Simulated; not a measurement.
# TaAs (I4_1md): relaxation of cell and ions from a Python script

What cell does TaAs (I4_1md) relax to? Aim: a relaxation of cell and ions, for TaAs (I4_1md), run from a script.

Program: the Python package of the program. Level of theory: DFT PBE, plane waves, PAW. These are calculated values, not measurements.

**1. The structure**

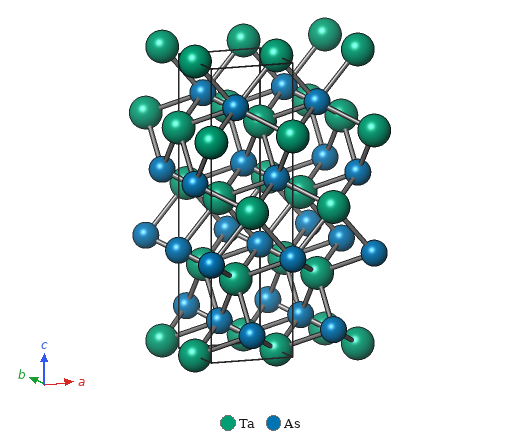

The starting structure, viewed slightly off an axis; tantalum teal, arsenic blue. 2×2×1 cells are drawn. The cell is the conventional one. Atoms on cell faces are repeated.

No structure file is read: the coordinates are typed or built in the script.

**2. The script**

Contents of vcrelax_taas.py:

```python
"""Cell relaxation of TaAs."""

import dft
from ase import Atoms
from ase.data import atomic_numbers
from ase.io import write
import matplotlib.pyplot as plt
import numpy as np
import spglib

def edges_and_angles(cell):
    cell = np.asarray(cell)
    a, b, c = np.linalg.norm(cell, axis=1)
    cosines = cell[1] @ cell[2] / (b * c), cell[0] @ cell[2] / (a * c), cell[0] @ cell[1] / (a * b)
    return (a, b, c, *np.degrees(np.arccos(cosines)))


def main() -> None:
    lattice = dft.Lattice.of(
        [-1.72181336, 1.72181336, 5.86794154],
        [1.72181336, -1.72181336, 5.86794154],
        [1.72181336, 1.72181336, -5.86794154],
    )
    sites = [
        ("Ta", [0.4999673, 0.9999673, 0.5]),
        ("Ta", [0.7499673, 0.7499673, 0.0]),
        ("As", [0.08263212, 0.58263212, 0.5]),
        ("As", [0.33263212, 0.33263212, 0.0]),
    ]
    cell = dft.Crystal(lattice=lattice)
    for symbol, position in sites:
        cell = cell.atom(symbol, position)

    # a pressure is positive in compression
    calculation = (
        cell.calculation()
        .functional("pbe")
        .basis(510)
        .kpoints(spacing=0.25)
        .occupations("fermi_dirac", width=150 * dft.meV)
        .relax(pressure=5)
        .stress()
    )
    steps = []


    def collect(event):
        if event["event"] == "relax_step":
            steps.append(event["data"])


    done = calculation.session().plan().execute(on_event=collect)
    report = done.report
    for s in steps:
        flag = "" if s["accepted"] else "  (rejected)"
        print("step %2d  E = %.5f eV  largest force component = %.4f eV/A%s" % (s["step"], s["lagrangian_ev"], s["allowed_force_max_ev_ang"], flag))

    first, last = steps[0], steps[-1]
    symbols = [site.symbol for site in done.lattice.sites]
    print(f"energy gained {first['lagrangian_ev'] - last['lagrangian_ev']:.4f} eV in {len(steps) - 1} steps")
    for label, vectors in (("before", first["cell_ang"]), ("after", done.lattice.cell_ang)):
        print(label, "a b c (A) {:.4f} {:.4f} {:.4f}  angles {:.2f} {:.2f} {:.2f}".format(*edges_and_angles(vectors)), f" V = {abs(np.linalg.det(vectors)):.3f} A^3")
    print("final stress xx yy zz (GPa, compression positive):", np.round(np.diag(report["stress_gpa"]), 3) + 0.0)

    fig, (top, bottom) = plt.subplots(2, 1, sharex=True, figsize=(4.5, 4))
    top.plot([s["lagrangian_ev"] - last["lagrangian_ev"] for s in steps], "o-")
    top.set_ylabel("E - E(final) (eV)")
    bottom.semilogy([max(s["allowed_force_max_ev_ang"], 1e-6) for s in steps], "s-")
    bottom.set(xlabel="step", ylabel="largest force (eV/A)")
    fig.tight_layout()
    fig.savefig("relax.png", dpi=100)

    print("relaxed fractional positions")
    for site in done.lattice.sites:
        print(f"  {site.symbol:2s}", " ".join(f"{v % 1:8.5f}" for v in np.round(site.position_frac, 5)))

    relaxed = Atoms(symbols, positions=[site.position_ang for site in done.lattice.sites], cell=done.lattice.cell_ang, pbc=True)
    write("relaxed.vasp", relaxed, format="vasp")

    fractions = [site.position_frac for site in done.lattice.sites]
    numbers = [atomic_numbers[s] for s in symbols]
    for tolerance in (1e-3, 1e-2, 1e-1):
        print(f"space group at {tolerance} A:", spglib.get_spacegroup((done.lattice.cell_ang, fractions, numbers), symprec=tolerance))

    for key in ("converged", "n_iterations", "n_electrons", "n_kpoints", "n_pw", "n_symmetry_ops", "free_energy_ev", "fermi_energy_ev"):
        print(f"{key:18s} {report[key]}")

    # principal values and the von Mises stress of the deviator
    principal = np.linalg.eigvalsh(np.array(report["stress_gpa"]))
    mises = np.sqrt(0.5 * sum((principal[i] - principal[i - 1]) ** 2 for i in range(3)))
    print("principal stresses (GPa, compression positive):", np.round(principal, 3))
    print(f"mean {principal.mean():.3f} GPa, von Mises {mises:.3f} GPa, PV = {principal.mean() * report['setup']['cell_volume_ang3'] / 160.21766:.4f} eV")


if __name__ == "__main__":
    main()
```

**3. Running it**

Launch:

```sh
$ python vcrelax_taas.py
```

Standard output:

```text
step  1  E = -29578.97330 eV  largest force component = 0.0228 eV/A
step  2  E = -29578.88202 eV  largest force component = 0.0289 eV/A  (rejected)
step  3  E = -29578.95252 eV  largest force component = 0.0043 eV/A
step  4  E = -29578.95115 eV  largest force component = 0.0024 eV/A
step  5  E = -29578.95108 eV  largest force component = 0.0024 eV/A
energy gained -0.0222 eV in 4 steps
before a b c (A) 6.3531 6.3531 6.3531  angles 148.55 148.55 45.07  V = 69.585 A^3
after a b c (A) 6.2846 6.2846 6.2846  angles 148.25 148.25 45.52  V = 68.507 A^3
final stress xx yy zz (GPa, compression positive): [5.009 5.009 4.996]
relaxed fractional positions
  Ta  0.50037  0.00037  0.50000
  Ta  0.75037  0.75037  0.00000
  As  0.08223  0.58223  0.50000
  As  0.33223  0.33223  0.00000
space group at 0.001 A: I4_1md (109)
space group at 0.01 A: I4_1md (109)
space group at 0.1 A: I4_1md (109)
converged          True
n_iterations       8
n_electrons        56.0
n_kpoints          126
n_pw               1817
n_symmetry_ops     8
free_energy_ev     -29578.951081825384
fermi_energy_ev    17.322645023264197
principal stresses (GPa, compression positive): [4.996 5.009 5.009]
mean 5.005 GPa, von Mises 0.012 GPa, PV = 2.1399 eV
```

Run time: 2.4 min. Hardware: 1 thread of Arm Neoverse V2, shared host; peak memory 0.72 GiB.

relaxed.vasp, as written:

```text
Ta As
 1.0000000000000000
    -1.7190949161222078    1.7190949161222078    5.7952741724210952
     1.7190949161222078   -1.7190949161222078    5.7952741724210952
     1.7190949161222078    1.7190949161222078   -5.7952741724210952
 Ta  As
   2   2
Cartesian
  1.7190949161222078 -0.0000000000000001  5.7996024550325878
 -0.0000000000000000  0.0000000000000000  8.6972395412431336
  1.7190949161222076  0.0000000000000002  0.9530442881544320
 -0.0000000000000000  0.0000000000000000  3.8506813743649793
```

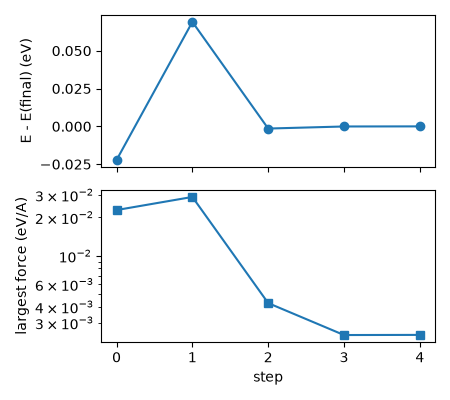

The script's own figure, relax.png.

Lines on the test bed's own set-up are left out of the output.

A comment line of the script is reworded here; the code is as run.

**4. What the engine kept of the run**

The report of the run holds:

| item | value |
| --- | --- |
| SCF cycles in all | 36 |
| k-points solved | 126 |
| plane waves | 1817 |
| bands | 35 |
| valence electrons | 56 |
| free energy (eV) | -29578.95108 |
| Fermi level (eV) | 17.323 |
| lowest empty less highest filled level on the mesh, by band count (eV) | -0.016 |
| pressure (GPa; positive when compressed) | 5.00 |

**5. The relaxation, step by step**

Step by step:

| step | energy from step 1 (eV/cell) | largest force component (eV/Å) | pressure (GPa) | volume (Å³) |
| --- | --- | --- | --- | --- |
| 1 | 0.0000 | 0.0228 | 2.21 | 69.59 |
| 2 | 0.0913 | 0.0289 | 9.20 | 67.03 |
| 3 | 0.0208 | 0.0043 | 4.89 | 68.55 |
| 4 | 0.0222 | 0.0024 | 5.00 | 68.51 |
| 5 | 0.0222 | 0.0024 | 5.00 | 68.51 |

Step 1 is the start. Step 5 repeats the geometry before it on a plane-wave basis chosen anew for that cell, so its energy need not be comparable with the rows above. Step 2 was tried and not accepted.

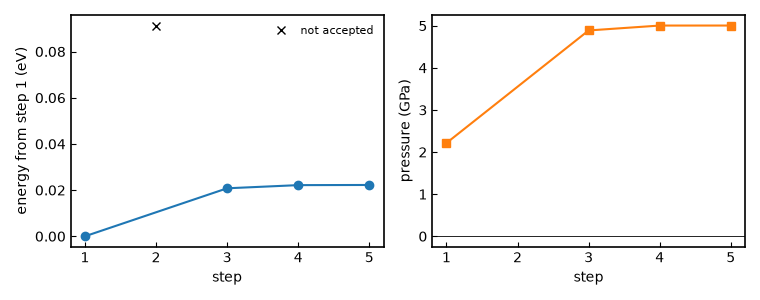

Energy and pressure along the relaxation.

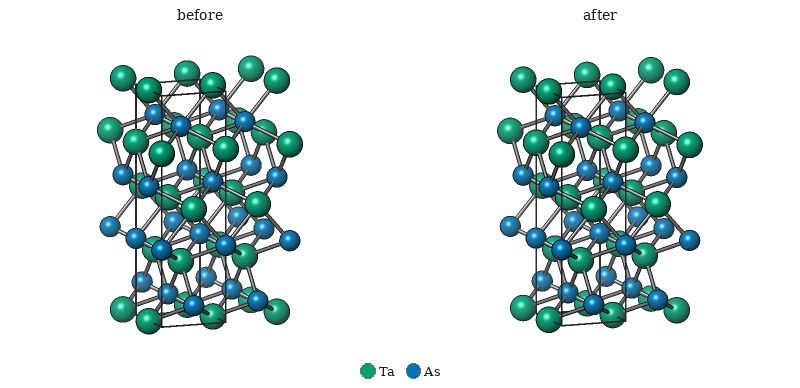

Before and after, at one scale.

Lengths and angles in the start's conventional setting:

«Before» is this run's own start.

|  | before | after | change |
| --- | --- | --- | --- |
| a (Å) | 3.444 | 3.438 | -0.2 % |
| b (Å) | 3.444 | 3.438 | -0.2 % |
| c (Å) | 11.736 | 11.591 | -1.2 % |
| volume (Å³/atom) | 17.40 | 17.13 | -1.5 % |
| shortest distance (Å) | 2.612 | 2.599 | -0.5 % |
| space group (0.01 Å) | I4_1md | I4_1md | same |

Forces and stress were held to the start's 8 operations: a distortion of lower symmetry was not tested.

Under a set pressure the enthalpy E + pV is minimised, so E itself may rise.

**6. Again, from the shell**

The engine's input of that run, saved to a file, gives the whole log.

Contents of input.yaml:

```yaml
crystal:
  lattice:
    - [-1.72181336, 1.72181336, 5.86794154]
    - [1.72181336, -1.72181336, 5.86794154]
    - [1.72181336, 1.72181336, -5.86794154]
  atoms:
    - { symbol: Ta, position: [0.4999673, 0.9999673, 0.5] }
    - { symbol: Ta, position: [0.7499673, 0.7499673, 0.0] }
    - { symbol: As, position: [0.08263212, 0.58263212, 0.5] }
    - { symbol: As, position: [0.33263212, 0.33263212, 0.0] }
basis:
  ecutwfc: 510.0
kpoints:
  mp_grid: { kspacing: 0.25 }
hamiltonian:
  xc: pbe
scf:
  occupations: { method: fermi_dirac, width: 0.15 }
relax:
  cell: { p_target: 5.0 }
output:
  stress: true
```

Launch:

```sh
$ dft run input.yaml --threads 1 --pin off --max-ram 3072MiB --backend cpu --events-out ev --progress --plain --runs-dir out
```

Standard output, shortened:

```text
Warning: RAYON_NUM_THREADS=1 ignored (pool sized by the plan → 1); use --threads N
[...]
band count auto-derived: 35 (N_el = 56.0; filled up to band 28; 34 by the electrons, moments and atoms)
[...]
Pseudopotentials: kind: paw
Pseudopotential: Ta, paw, valence charge 13, recommended cutoff 420 eV (normal), Ta.paw
Pseudopotential: As, paw, valence charge 15, recommended cutoff 420 eV (normal), As.paw
Functional definition: PBE
[...]
Crystal: 4 atoms, lattice volume = 69.585 Å³
Basis set: ecut = 510 eV, 1833 PW (Γ), FFT grids on a1+a3, a2+a3, a3, exchange–correlation on 54×54×96 points (8 copies of the dense FFT grid, shifted against one another)
Bands: 35, of which v1, the nominal top of the filled ones, is band 28 counted from 1 (27 counted from 0)
Symmetry: 8 space group operations
Space group: I41md (ITA 109), of the structure as read, at distance tolerance 4.1e-5 Å
k-points: 126 of 1331 (time reversal used)
[...]
  atom   4  As    -0.00000000     0.00000000     0.00241068
[...]
--- Stress (GPa, compression-positive) ---
        5.008621       0.000000      -0.000000
        0.000000       5.008621      -0.000000
       -0.000000      -0.000000       4.996375
  P = ⅓ Tr σ = 5.0045 GPa (50.045 kbar)
--- Relaxed structure (4 steps of the walk, 3 accepted, 1 SCFs on fresh bases) ---
  F+E_penalty+E_count = -29578.95108183 eV   max|allowed force component| = 2.411e-3 eV/Å   (the final SCF, on the basis selected at the relaxed cell)
  cell:  # Å, volume = 68.5068 Å³
    - [-1.7190949161222078, 1.7190949161222078, 5.795274172421095]
    - [1.7190949161222078, -1.7190949161222078, 5.795274172421095]
    - [1.7190949161222078, 1.7190949161222078, -5.795274172421095]
  atoms:
    - { symbol: Ta, position: [0.5003734320829971, 1.0003734320829971, 0.49999999999999994] }
    - { symbol: Ta, position: [0.7503734320829969, 0.7503734320829969, -6.230423762619946e-18] }
    - { symbol: As, position: [0.08222598791700297, 0.5822259879170029, 0.5] }
    - { symbol: As, position: [0.3322259879170029, 0.3322259879170029, -3.1464814482850427e-18] }
```

Wall time 2.4 min (1 thread of Arm Neoverse V2, shared host); peak memory 0.55 GiB.

Script and command line differ by 0.000 meV in the energy.

**7. Summary of results**

```
                    quantity                                                                       value
                 free energy                                         -29578.9511 eV (-7394.7378 eV/atom)
     moves of the relaxation                                                                           2
last largest force component                                                                 0.0024 eV/Å
   relaxed conventional cell  a = 3.438 Å, b = 3.438 Å, c = 11.591 Å, α = 90.00°, β = 90.00°, γ = 90.00°
      space group at the end                                                                      I4_1md
```

The volume shrank by 1.5 % over 2 moves under the 5 GPa asked, and the space group stayed I4_1md. Reading the output:
- Part of the cell is held or a pressure is applied, so the end point needn't be the zero-pressure lattice.
- At a fixed pressure a relaxation lowers the enthalpy F + PV, while F alone can rise.
- An absolute Fermi energy rests on an arbitrary zero of the periodic potential and has no direct meaning.
- Energies along a relaxation are free energies. Rows at an unchanged volume are solved on a plane-wave basis chosen afresh for that cell, so the energy jumps there and such rows are no steps of the walk.
- The smearing is wide enough that free energy and stress hold a thermal part of the electrons.
- Edges and angles that the script prints are those of the cell as typed, here a primitive one.
- Symmetry holds the cell in this phase, whether or not it is the stable one at this pressure.
- Spin-orbit coupling, which matters for elements this heavy, is left out.
- The structure comes from a database of computed cells and needn't be a stable or known phase.
